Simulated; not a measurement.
# Neighbours in SrAl₄, shell by shell

Strontium Aluminide (SrAl₄), tetragonal, space group I4/mmm (No. 139), with a = 4.409 Å and c = 11.185 Å. The picture shows the structure after relaxing cell and atoms with PBEsol.

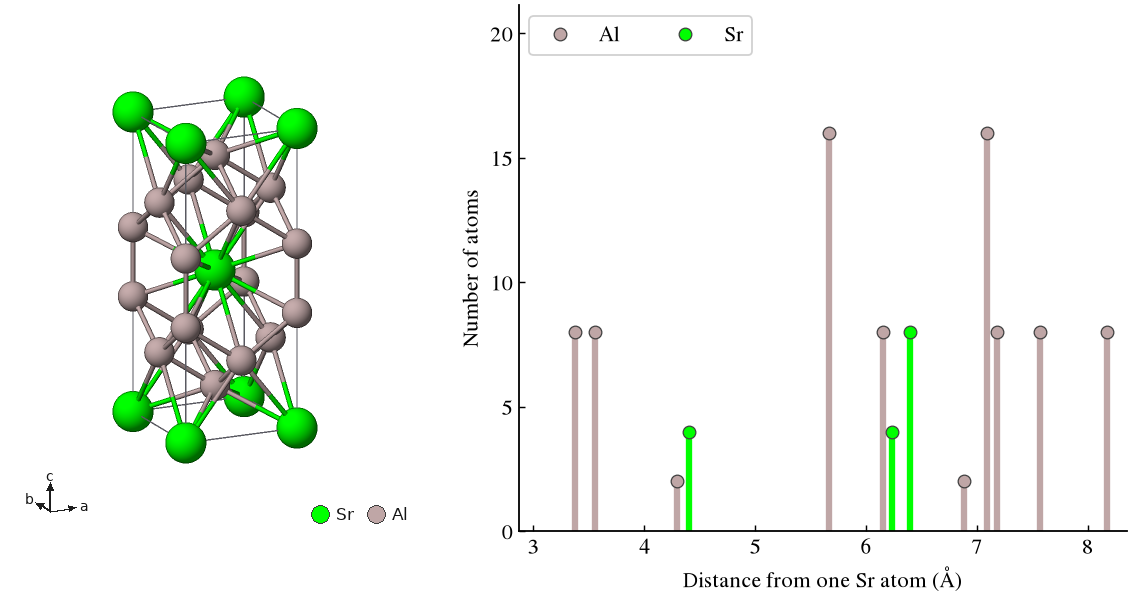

Counting outward from one Sr, the atoms come in shells: 8 Al at 3.38 Å, 8 Al at 3.56 Å, 2 Al at 4.30 Å and 4 Sr at 4.41 Å. A pair distribution function has its peaks at these distances, each broadened by the atoms' motion. The nearest other Sr atoms lie 4.41 Å away, 1.31 times as far as the first shell.

| distance (Å) | element | atoms |
| --- | --- | --- |
| 3.375 | Al | 8 |
| 3.561 | Al | 8 |
| 4.299 | Al | 2 |
| 4.409 | Sr | 4 |
| 5.667 | Al | 16 |
| 6.158 | Al | 8 |
| 6.235 | Sr | 4 |
| 6.402 | Sr | 8 |
| 6.886 | Al | 2 |
| 7.090 | Al | 16 |
| 7.180 | Al | 8 |
| 7.573 | Al | 8 |
| 8.176 | Al | 8 |

Measured cost: 46 s on 4 threads of Arm Neoverse V2, shared host (cell relaxation, PBEsol, SrAl4, 5 atoms, k-mesh 10×10×10, cutoff 925.2 eV).
